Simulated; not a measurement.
**Charge state +3 of V_N in GaN (P6_3mc)**

Aim: the structure, spin and electronic states of V_N in GaN (P6_3mc) with charge +3. The model is a cell of 72 host atoms with 1 N taken out.

Program: an electronic-structure code. Level of theory: plane-wave PAW DFT, r2SCAN; relaxation and single points of a defect supercell at fixed charge in a uniform background. Results are calculated unless marked as measured.

## (1) Starting point

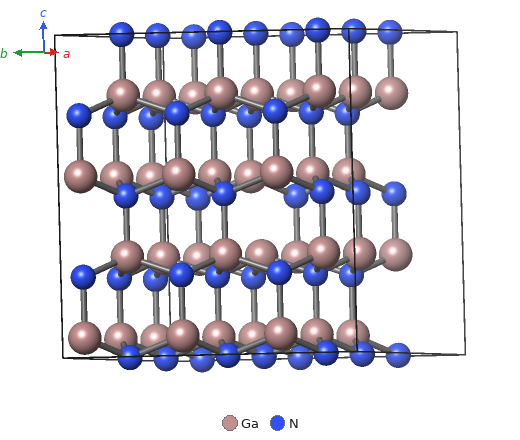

Start, viewed from a free direction; gallium pink, nitrogen blue. Some periodic images of atoms are drawn too.

The cell holds 71 atoms: 36 Ga and 35 N. Cell: a = 9.550 Å, b = 9.550 Å, c = 10.368 Å, α = 90.0°, β = 90.0°, γ = 120.0°. It derives from GaN (space group P6_3mc). Nearest the centre at fractional (0.556, 0.444, 0.438): Ga26 at 1.95 Å, Ga57 at 1.95 Å, Ga34 at 1.95 Å, Ga33 at 1.95 Å, N59 at 3.18 Å, N28 at 3.18 Å, N35 at 3.18 Å, N32 at 3.18 Å. The cell carries charge +3.

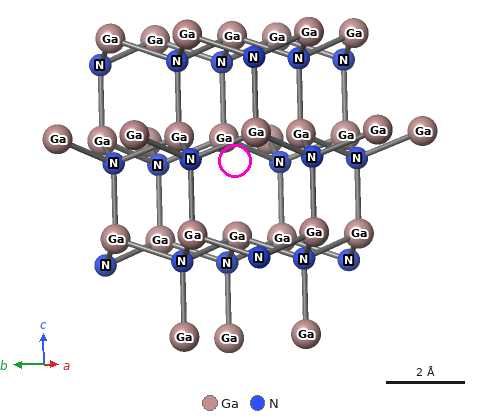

The atoms within 5 Å of the centre. A ring marks the centre wherever it is empty.

Coordinates:

```xyz
71
Lattice="9.5498 0.0000 0.0000 -4.7749 8.2704 0.0000 0.0000 0.0000 10.3677" Properties=species:S:1:pos:R:3 pbc="T T T"
Ga    1.5916    0.9189    2.5873
Ga    0.0000    1.8379    5.1792
N     1.5916    0.9189    4.5405
N     0.0000    1.8379    1.9486
Ga    1.5916    0.9189    7.7711
Ga    0.0000    1.8379   10.3630
N     1.5916    0.9189    9.7243
N     0.0000    1.8379    7.1324
Ga    0.0000    3.6757    2.5873
Ga   -1.5916    4.5947    5.1792
N     0.0000    3.6757    4.5405
N    -1.5916    4.5947    1.9486
Ga    0.0000    3.6757    7.7711
Ga   -1.5916    4.5947   10.3630
N     0.0000    3.6757    9.7243
N    -1.5916    4.5947    7.1324
Ga   -1.5916    6.4325    2.5873
Ga   -3.1833    7.3515    5.1792
N    -1.5916    6.4325    4.5405
N    -3.1833    7.3515    1.9486
Ga   -1.5916    6.4325    7.7711
Ga   -3.1833    7.3515   10.3630
N    -1.5916    6.4325    9.7243
N    -3.1833    7.3515    7.1324
Ga    4.7749    0.9189    2.5873
Ga    3.1833    1.8379    5.1792
N     4.7749    0.9189    4.5405
N     3.1833    1.8379    1.9486
Ga    4.7749    0.9189    7.7711
Ga    3.1833    1.8379   10.3630
N     4.7749    0.9189    9.7243
N     3.1833    1.8379    7.1324
Ga    3.1833    3.6757    2.5873
Ga    1.5916    4.5947    5.1792
N     1.5916    4.5947    1.9486
Ga    3.1833    3.6757    7.7711
Ga    1.5916    4.5947   10.3630
N     3.1833    3.6757    9.7243
N     1.5916    4.5947    7.1324
Ga    1.5916    6.4325    2.5873
Ga    0.0000    7.3515    5.1792
N     1.5916    6.4325    4.5405
N     0.0000    7.3515    1.9486
Ga    1.5916    6.4325    7.7711
Ga    0.0000    7.3515   10.3630
N     1.5916    6.4325    9.7243
N     0.0000    7.3515    7.1324
Ga    7.9582    0.9189    2.5873
Ga    6.3665    1.8379    5.1792
N     7.9582    0.9189    4.5405
N     6.3665    1.8379    1.9486
Ga    7.9582    0.9189    7.7711
Ga    6.3665    1.8379   10.3630
N     7.9582    0.9189    9.7243
N     6.3665    1.8379    7.1324
Ga    6.3665    3.6757    2.5873
Ga    4.7749    4.5947    5.1792
N     6.3665    3.6757    4.5405
N     4.7749    4.5947    1.9486
Ga    6.3665    3.6757    7.7711
Ga    4.7749    4.5947   10.3630
N     6.3665    3.6757    9.7243
N     4.7749    4.5947    7.1324
Ga    4.7749    6.4325    2.5873
Ga    3.1833    7.3515    5.1792
N     4.7749    6.4325    4.5405
N     3.1833    7.3515    1.9486
Ga    4.7749    6.4325    7.7711
Ga    3.1833    7.3515   10.3630
N     4.7749    6.4325    9.7243
N     3.1833    7.3515    7.1324
```

The host's dielectric constants go in as inputs: (5.83, 5.83, 6.02) for the electrons alone, (10.10, 10.10, 11.19) with the ions, computed on the host (DFPT, PBEsol, on the r2SCAN cell), and a cell off the functional's own equilibrium shifts the ionic part.

The cell's shortest repeat is 9.5 Å.

## (2) Geometry, r2SCAN

Each atom starts 0.05 Å or so off its site in a random direction: a symmetric start keeps its symmetry, and would miss off-centre moves and Jahn–Teller distortions. Forces are taken at one point at (¼, ¼, ¼). The cell holds 3 electrons fewer than the neutral one, with a uniform background that keeps it neutral on the whole.

Contents of qp3.relax/input.yaml:

```yaml
crystal:
  lattice:
    - [9.54981763, 0.0, 0.0]
    - [-4.77490882, 8.27038467, 0.0]
    - [0.0, 0.0, 10.36766323]
  atoms:
    - { symbol: Ga, position: [0.22222222, 0.11111111, 0.24955312] }
    - { symbol: Ga, position: [0.11111111, 0.22222222, 0.49955312] }
    - { symbol: "N", position: [0.22222222, 0.11111111, 0.43794688] }
    - { symbol: "N", position: [0.11111111, 0.22222222, 0.18794688] }
    - { symbol: Ga, position: [0.22222222, 0.11111111, 0.74955312] }
    - { symbol: Ga, position: [0.11111111, 0.22222222, 0.99955312] }
    - { symbol: "N", position: [0.22222222, 0.11111111, 0.93794688] }
    - { symbol: "N", position: [0.11111111, 0.22222222, 0.68794688] }
    - { symbol: Ga, position: [0.22222222, 0.44444444, 0.24955312] }
    - { symbol: Ga, position: [0.11111111, 0.55555556, 0.49955312] }
    - { symbol: "N", position: [0.22222222, 0.44444444, 0.43794688] }
    - { symbol: "N", position: [0.11111111, 0.55555556, 0.18794688] }
    - { symbol: Ga, position: [0.22222222, 0.44444444, 0.74955312] }
    - { symbol: Ga, position: [0.11111111, 0.55555556, 0.99955312] }
    - { symbol: "N", position: [0.22222222, 0.44444444, 0.93794688] }
    - { symbol: "N", position: [0.11111111, 0.55555556, 0.68794688] }
    - { symbol: Ga, position: [0.22222222, 0.77777778, 0.24955312] }
    - { symbol: Ga, position: [0.11111111, 0.88888889, 0.49955312] }
    - { symbol: "N", position: [0.22222222, 0.77777778, 0.43794688] }
    - { symbol: "N", position: [0.11111111, 0.88888889, 0.18794688] }
    - { symbol: Ga, position: [0.22222222, 0.77777778, 0.74955312] }
    - { symbol: Ga, position: [0.11111111, 0.88888889, 0.99955312] }
    - { symbol: "N", position: [0.22222222, 0.77777778, 0.93794688] }
    - { symbol: "N", position: [0.11111111, 0.88888889, 0.68794688] }
    - { symbol: Ga, position: [0.55555556, 0.11111111, 0.24955312] }
    - { symbol: Ga, position: [0.44444444, 0.22222222, 0.49955312] }
    - { symbol: "N", position: [0.55555556, 0.11111111, 0.43794688] }
    - { symbol: "N", position: [0.44444444, 0.22222222, 0.18794688] }
    - { symbol: Ga, position: [0.55555556, 0.11111111, 0.74955312] }
    - { symbol: Ga, position: [0.44444444, 0.22222222, 0.99955312] }
    - { symbol: "N", position: [0.55555556, 0.11111111, 0.93794688] }
    - { symbol: "N", position: [0.44444444, 0.22222222, 0.68794688] }
    - { symbol: Ga, position: [0.55555556, 0.44444444, 0.24955312] }
    - { symbol: Ga, position: [0.44444444, 0.55555556, 0.49955312] }
    - { symbol: "N", position: [0.44444444, 0.55555556, 0.18794688] }
    - { symbol: Ga, position: [0.55555556, 0.44444444, 0.74955312] }
    - { symbol: Ga, position: [0.44444444, 0.55555556, 0.99955312] }
    - { symbol: "N", position: [0.55555556, 0.44444444, 0.93794688] }
    - { symbol: "N", position: [0.44444444, 0.55555556, 0.68794688] }
    - { symbol: Ga, position: [0.55555556, 0.77777778, 0.24955312] }
    - { symbol: Ga, position: [0.44444444, 0.88888889, 0.49955312] }
    - { symbol: "N", position: [0.55555556, 0.77777778, 0.43794688] }
    - { symbol: "N", position: [0.44444444, 0.88888889, 0.18794688] }
    - { symbol: Ga, position: [0.55555556, 0.77777778, 0.74955312] }
    - { symbol: Ga, position: [0.44444444, 0.88888889, 0.99955312] }
    - { symbol: "N", position: [0.55555556, 0.77777778, 0.93794688] }
    - { symbol: "N", position: [0.44444444, 0.88888889, 0.68794688] }
    - { symbol: Ga, position: [0.88888889, 0.11111111, 0.24955312] }
    - { symbol: Ga, position: [0.77777778, 0.22222222, 0.49955312] }
    - { symbol: "N", position: [0.88888889, 0.11111111, 0.43794688] }
    - { symbol: "N", position: [0.77777778, 0.22222222, 0.18794688] }
    - { symbol: Ga, position: [0.88888889, 0.11111111, 0.74955312] }
    - { symbol: Ga, position: [0.77777778, 0.22222222, 0.99955312] }
    - { symbol: "N", position: [0.88888889, 0.11111111, 0.93794688] }
    - { symbol: "N", position: [0.77777778, 0.22222222, 0.68794688] }
    - { symbol: Ga, position: [0.88888889, 0.44444444, 0.24955312] }
    - { symbol: Ga, position: [0.77777778, 0.55555556, 0.49955312] }
    - { symbol: "N", position: [0.88888889, 0.44444444, 0.43794688] }
    - { symbol: "N", position: [0.77777778, 0.55555556, 0.18794688] }
    - { symbol: Ga, position: [0.88888889, 0.44444444, 0.74955312] }
    - { symbol: Ga, position: [0.77777778, 0.55555556, 0.99955312] }
    - { symbol: "N", position: [0.88888889, 0.44444444, 0.93794688] }
    - { symbol: "N", position: [0.77777778, 0.55555556, 0.68794688] }
    - { symbol: Ga, position: [0.88888889, 0.77777778, 0.24955312] }
    - { symbol: Ga, position: [0.77777778, 0.88888889, 0.49955312] }
    - { symbol: "N", position: [0.88888889, 0.77777778, 0.43794688] }
    - { symbol: "N", position: [0.77777778, 0.88888889, 0.18794688] }
    - { symbol: Ga, position: [0.88888889, 0.77777778, 0.74955312] }
    - { symbol: Ga, position: [0.77777778, 0.88888889, 0.99955312] }
    - { symbol: "N", position: [0.88888889, 0.77777778, 0.93794688] }
    - { symbol: "N", position: [0.77777778, 0.88888889, 0.68794688] }
  host:
    repeats: [3, 3, 2]
    atoms:
      - { symbol: Ga, position: [0.66666667, 0.33333333, 0.49910624] }
      - { symbol: Ga, position: [0.33333333, 0.66666667, 0.99910624] }
      - { symbol: "N", position: [0.66666667, 0.33333333, 0.87589376] }
      - { symbol: "N", position: [0.33333333, 0.66666667, 0.37589376] }
total_charge: 3
basis:
  ecutwfc: 500
  xc_grid: 2
hamiltonian:
  xc: r2scan
  pseudopotentials: { kind: paw, paw: { folder: soft_1 } }
kpoints:
  mp_grid: { grid: [1, 1, 1], shift: [0.25, 0.25, 0.25] }
scf:
  occupations: { method: fixed }
  max_iter: 100
output:
  forces: true
  charged_corrections:
    epsilon: [5.83, 5.83, 6.02]
    static_epsilon: [10.1, 10.1, 11.19]
    defect_position: [0.555556, 0.444444, 0.437947]
relax:
  f_tol: 0.02
  max_steps: 80
  random_displacement: { amplitude: 0.05, seed: 2141 }
checkpoint:
  write: "../qp3.relax.run"
  compress: false
  write_wavefunctions: true
  write_every: 100000
```

Launch:

```
$ dft run input.yaml --threads 8 --pin off --max-ram 15073MiB --backend cpu --events-out ev --progress --plain --runs-dir out
```

Numbers of over 12 decimals in the logs are rounded to 6 here.

Log:

```text
[... repeated set-up lines and file paths are left out, and long positions are rounded to six places ...]
Engine: dft, aarch64-unknown-linux-gnu
Pseudopotentials: kind: paw
Pseudopotential: Ga, paw, valence charge 13, recommended cutoff 500 eV (meta_gga), soft_1/Ga.paw
Pseudopotential: N, paw, valence charge 5, recommended cutoff 500 eV (meta_gga), soft_1/N.paw
Functional definition: r2SCAN
  parameter k0 = 0.174
  parameter k1 = 0.065
  parameter a1 = 4.9479
  exchange = r2scan_x(k0 = k0, k1 = k1, a1 = a1)
  correlation = r2scan_c
Crystal: 71 atoms, lattice volume = 818.845 Å³
Basis set: ecut = 500 eV, 20899 PW (Γ), exchange–correlation on 144×144×160 points (8 copies of the dense FFT grid, shifted against one another)
Bands: 391, of which v1, the nominal top of the filled ones, is band 320 counted from 1 (319 counted from 0)
Symmetry: 1 space group operations
k-points: 1
Non-local potential: Ga, projectors of the file, l = 0: 2, l = 1: 2, l = 2: 3, l = 3: 1
Non-local potential: N, projectors of the file, l = 0: 2, l = 1: 2, l = 2: 1
PAW form: soft (Blöchl's): semilocal exchange-correlation on the pseudo side does not see the compensation charge
PAW frozen core: Ga, regenerated for the run's functional (the file was generated under x = pbe(κ = 0.804, μ = 0.219515), c = pbe(β = 0.066725))
PAW frozen core: N, regenerated for the run's functional (the file was generated under x = pbe(κ = 0.804, μ = 0.219515), c = pbe(β = 0.066725))
PAW one-centre angular grid: Ga, 590 points (default); XC on 160 Gauss nodes
PAW one-centre angular grid: N, 302 points (default); XC on 160 Gauss nodes
Initial density: superposition of atomic densities (chi_scale 0.1, normalization cell, long waves kept (reshape's long-wave potential 0.26 eV rms))
Initial wavefunctions: pseudopotential atomic-orbital guess
Functional: x = r2scan, c = r2scan; τ floored in thin density (d = 2e-4 eV/Å³)
SCF iter   1: F=—  HF=-150014.384942 eV  |F-HF|=—  |Δ(HF+E_count)|=         —  Δρ=1.29e-1  dr2=1.04e2  dr2_τ=9.70e0  ethr=3.10e-3  ⟨swp⟩=4.0  Hψ=1015  notcnv=0  defer=67
preconditioner: auto → Resta (q_TF=auto, 2.619 Å⁻¹)  ε∞=4.3  [insulator: Δε(μ)=0.850 eV  Ē_g=18.129 eV  n_scr=236 (ndim 8)  ℏωp=32.8 eV  f_vac=0.000  ε∞_Penn≈4.3]
SCF iter   2: F=—  HF=-149990.812284 eV  |F-HF|=—  |Δ(HF+E_count)|=    2.36e1  Δρ=5.52e-2  dr2=1.64e1  dr2_τ=1.62e0  ethr=3.10e-3  ⟨swp⟩=3.0  Hψ=752  notcnv=0  defer=69
SCF iter   3: F=—  HF=-149991.312234 eV  |F-HF|=—  |Δ(HF+E_count)|=   5.00e-1  Δρ=2.70e-2  dr2=7.96e0  dr2_τ=3.64e-1  ethr=2.56e-3  ⟨swp⟩=2.0  Hψ=431  notcnv=0  defer=67
SCF iter   4: F=—  HF=-149990.772734 eV  |F-HF|=—  |Δ(HF+E_count)|=   5.40e-1  Δρ=1.19e-2  dr2=2.33e0  dr2_τ=1.57e-1  ethr=1.24e-3  ⟨swp⟩=3.0  Hψ=615  notcnv=0  defer=69
SCF iter   5: F=—  HF=-149990.553717 eV  |F-HF|=—  |Δ(HF+E_count)|=   2.19e-1  Δρ=5.85e-3  dr2=4.41e-1  dr2_τ=5.48e-3  ethr=3.65e-4  ⟨swp⟩=2.0  Hψ=429  notcnv=0  defer=69
SCF iter   6: F=—  HF=-149990.640733 eV  |F-HF|=—  |Δ(HF+E_count)|=   8.70e-2  Δρ=7.60e-3  dr2=1.13e0  dr2_τ=2.27e-2  ethr=6.90e-5  ⟨swp⟩=3.0  Hψ=614  notcnv=0  defer=69  recentre
SCF iter   7: F=—  HF=-149990.558776 eV  |F-HF|=—  |Δ(HF+E_count)|=   8.20e-2  Δρ=3.18e-3  dr2=1.86e-1  dr2_τ=2.49e-3  ethr=6.90e-5  ⟨swp⟩=3.0  Hψ=613  notcnv=0  defer=69
SCF iter   8: F=—  HF=-149990.556170 eV  |F-HF|=—  |Δ(HF+E_count)|=   2.61e-3  Δρ=2.22e-3  dr2=4.03e-2  dr2_τ=9.77e-4  ethr=2.91e-5  ⟨swp⟩=2.0  Hψ=431  notcnv=0  defer=69
SCF iter   9: F=—  HF=-149990.554872 eV  |F-HF|=—  |Δ(HF+E_count)|=   1.30e-3  Δρ=8.09e-4  dr2=8.66e-3  dr2_τ=5.46e-4  ethr=6.29e-6  ⟨swp⟩=2.0  Hψ=372  notcnv=0  defer=69
SCF iter  10: F=—  HF=-149990.554356 eV  |F-HF|=—  |Δ(HF+E_count)|=   5.16e-4  Δρ=5.65e-4  dr2=1.42e-3  dr2_τ=6.66e-5  ethr=1.35e-6  ⟨swp⟩=2.0  Hψ=612  notcnv=0  defer=69
[...]
relax step   6: F+E_penalty+E_count = -149994.19762182 eV  Δ(F+E_penalty+E_count) = -2.180e-3 eV  max|allowed force component| = 2.516e-2 eV/Å  Δτ_max = 0.0074 Å  (7 SCF iters, accepted)
relax step   7: F+E_penalty+E_count = -149994.19808666 eV  Δ(F+E_penalty+E_count) = -4.648e-4 eV  max|allowed force component| = 4.838e-3 eV/Å  Δτ_max = 0.0031 Å  (6 SCF iters, accepted)
NSCF: frozen V_eff on 1 k-points
[...]
SCF 8 converged in 2 iterations: F = -149994.198087 eV  dr2 = 5.53e-9
NSCF: frozen V_eff on 1 k-points
[...]
SCF converged after 2 iterations
Free energy (F): -149994.198087 eV
Harris-Foulkes:  -149994.198087 eV  (|F-HF|=3.87e-9)
Internal energy: -149994.198087 eV  (E = F + TS)
E sigma→0 (E₀):  -149994.198087 eV
Fermi energy:    9.059312 eV
--- Per-component energies (eV) ---
  E_band       = -638.594833
  E_kinetic    = 8490.059313
  E_local      = -52399.750534  (includes V_loc(G=0)·N_el)
  E_nonlocal   = -1952.171335
  E_hartree    = 33054.638219
  E_xc         = -4084.645005
  E_vxc        = -4918.747060  (∫ρ·V_xc dr)
  E_paw        = -76949.084603  (= ΣΔE_a)
  E_vpaw       = -16235.191970  (= ΣTr[D̂ρ^β])
  E_aug_tail   = 0.000965  (compensation charges beyond the density's cutoff)
  E_vtau       = 267.929533  (kinetic-family band-sum trace: ∫τ·v_τ [+ j·A + Jᵃ·Aᵃ] dr)
  E_ewald      = -56128.699985
  E_core_change = -24.545120  (= ΣΔE_core)
  E_smearing   = -0.000000  (= −TS)
  E_closure    = 0.000000  (closes the sum)
  E_deformation_potential = 53.878639  (in the stress; not in F)
  Σ components = -149994.198087   (vs F -149994.198087, Δ=0.00e0)
--- Forces (eV/Å), atoms counted from 1 ---
  atom   1  Ga     0.00010145     0.00006444    -0.00051611
  atom   2  Ga     0.00061045    -0.00088825    -0.00079748
  [... 23 atoms left out ...]
  atom  26  Ga     0.00018390    -0.00013740     0.00424869
  [... 1 atom left out ...]
  atom  28  N      0.00017760    -0.00006178     0.00013703
  [... 3 atoms left out ...]
  atom  32  N      0.00013839     0.00172535    -0.00065628
  atom  33  Ga     0.00003279     0.00156168     0.00047483
  atom  34  Ga    -0.00037237    -0.00122695     0.00488747
  atom  35  N     -0.00053552     0.00020765    -0.00120716
  [... 3 atoms left out ...]
  atom  39  N      0.00089403     0.00107419    -0.00215432
  [... 17 atoms left out ...]
  atom  57  Ga    -0.00021794    -0.00084422     0.00435478
  [... 1 atom left out ...]
  atom  59  N      0.00094130    -0.00020821    -0.00100060
  [... 3 atoms left out ...]
  atom  63  N     -0.00041852     0.00074453    -0.00096218
  [... 8 atoms left out ...]
  max |Σ_I F_I| component: 4.38e-3 eV/Å
--- Charged-cell corrections in eV (Makov–Payne, q = +3.000 e, ε = [10.100, 10.100, 11.190]) ---
  F (periodic)     = -149994.198087  (uncorrected; the corrections below are reported, never added to it)
  E_corr1          = +1.888893  (monopole, q²α_M/2ε̄L, of the cell on which ε is isotropic)
  F Makov-Payne    = -149992.309194  (F + E_corr1; no measured alignment; for a localised charge, not one spread in a band: unchecked)
  no potential alignment in this run, which stands beside a crystal: run the host's input off dft write-host-input, and read the two finished runs by dft place-levels (neither reads a slab, a wire or a sheet, whose cell leaves a vacuum)
--- Band table (eV) ---
  k-point 0: bands = ["-7.3828", "-7.2336", "-7.1921", "-7.0765", [... 383 left out ...] "18.4224", "18.4452", "18.4939", "18.5695"]
--- Relaxed structure (7 steps of the walk, 7 accepted, 0 SCFs on fresh bases) ---
  F+E_penalty+E_count = -149994.19808666 eV   max|allowed force component| = 4.838e-3 eV/Å
  atoms:
    - { symbol: Ga, position: [0.220526, 0.110425, 0.246407] }
    - { symbol: Ga, position: [0.108550, 0.221237, 0.501549] }
    [... 23 atoms left out ...]
    - { symbol: Ga, position: [0.423150, 0.180138, 0.511820] }
    [... 1 atom left out ...]
    - { symbol: N, position: [0.443282, 0.219624, 0.187073] }
    [... 3 atoms left out ...]
    - { symbol: N, position: [0.444403, 0.221764, 0.689210] }
    - { symbol: Ga, position: [0.555900, 0.444304, 0.205618] }
    - { symbol: Ga, position: [0.423310, 0.576963, 0.511921] }
    - { symbol: N, position: [0.443596, 0.556548, 0.187119] }
    [... 3 atoms left out ...]
    - { symbol: N, position: [0.444593, 0.555645, 0.689211] }
    [... 17 atoms left out ...]
    - { symbol: Ga, position: [0.820112, 0.577116, 0.511850] }
    [... 1 atom left out ...]
    - { symbol: N, position: [0.780586, 0.556926, 0.187092] }
    [... 3 atoms left out ...]
    - { symbol: N, position: [0.778457, 0.555787, 0.689227] }
    [... 8 atoms left out ...]
```

The job ended after 1.9 min (8 threads of Arm Neoverse V2, shared host; peak memory 2.7 GiB; 15 min of CPU time).

Step by step:

```
step  energy less that of the first step (eV)  largest force component (eV/Å)
   1                                   0.0000                          1.4914
   2                                  -1.5977                          1.5201
   3                                  -3.2219                          1.1803
   4                                  -3.6201                          0.2863
   5                                  -3.6412                          0.0640
   6                                  -3.6434                          0.0252
   7                                  -3.6439                          0.0048
```

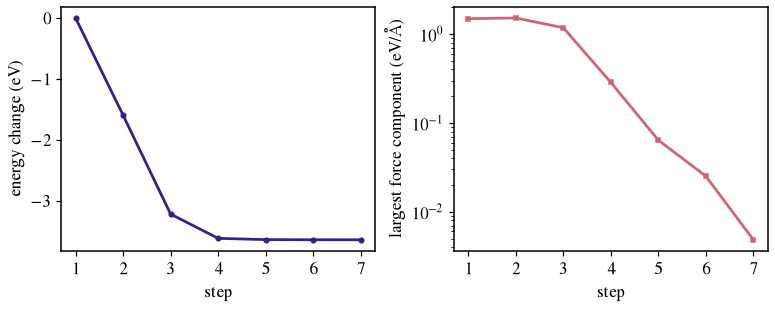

Energy and largest force along the relaxation.

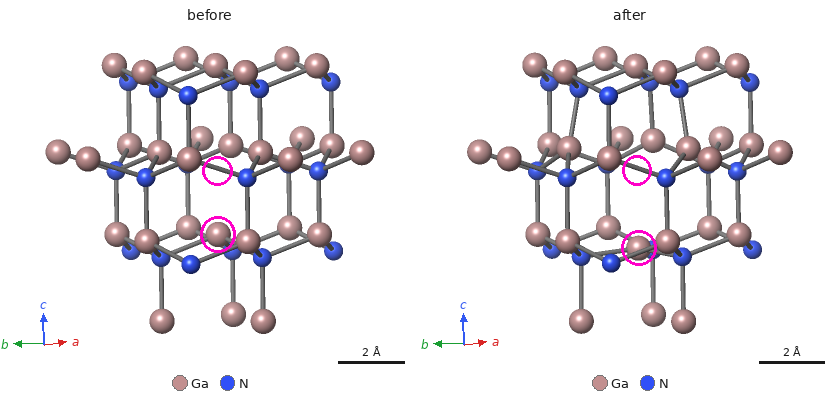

Before and after: the atoms that start within 5 Å of the centre. Ga33, which moves most, is ringed if it is among them. A ring with no atom in it marks the empty centre.

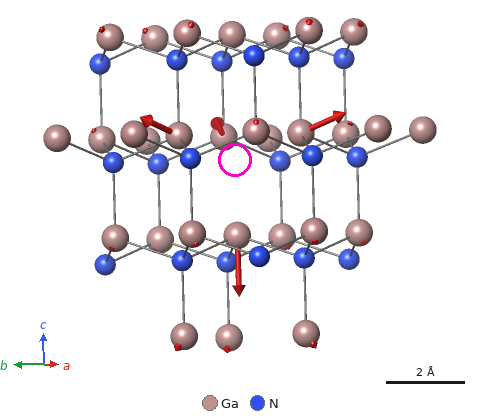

Displacements in the relaxation from the typed sites near the centre, exaggerated, the mean shift taken out; the longest in the cell stands for 0.45 Å. A ring marks the centre wherever it is empty.

The atoms that moved most (Å, from the sites as typed, ahead of the random displacement, the mean shift of all atoms taken out):

```
atom      dx      dy      dz  length
Ga33   0.003  -0.002  -0.451   0.451
Ga34  -0.305   0.176   0.133   0.376
Ga57   0.301   0.177   0.132   0.373
Ga26  -0.003  -0.349   0.132   0.373
Ga37  -0.036   0.021  -0.053   0.068
Ga30  -0.003  -0.038  -0.054   0.066
Ga61   0.031   0.022  -0.054   0.066
Ga60   0.031  -0.025   0.030   0.050
```

The largest force component ends at 0.0048 eV/Å, within the tolerance of 0.02 eV/Å. The energy fell by 3.64 eV, counted from the randomly displaced start.

The atoms nearest to the centre after the run:

```
atom  distance (Å)
Ga26         2.316
Ga57         2.318
Ga34         2.320
Ga33         2.409
 N27         3.173
 N58         3.174
  N3         3.176
 N66         3.179
 N11         3.179
 N42         3.180
 N39         3.188
 N32         3.190
 N63         3.191
 N35         3.193
 N28         3.197
 N59         3.198
```

[end of part 1 of 2]

[Logs are printed without paths, hosts, clocks, repeated set-up lines and the standing remarks that a program may print on its own settings, such as how far it seeks lower states.]

[Hosts, paths, dates, database ids (printed as entryN), source tags and the programs' standing remarks are cut or masked in the printed files.]

[A defect's name tells the site on which it was built; relaxed atoms can leave that site.]

[For some hosts the program warned that the k-mesh of the response run may be too coarse for force constants and the static dielectric constant; such warnings are not shown here.]
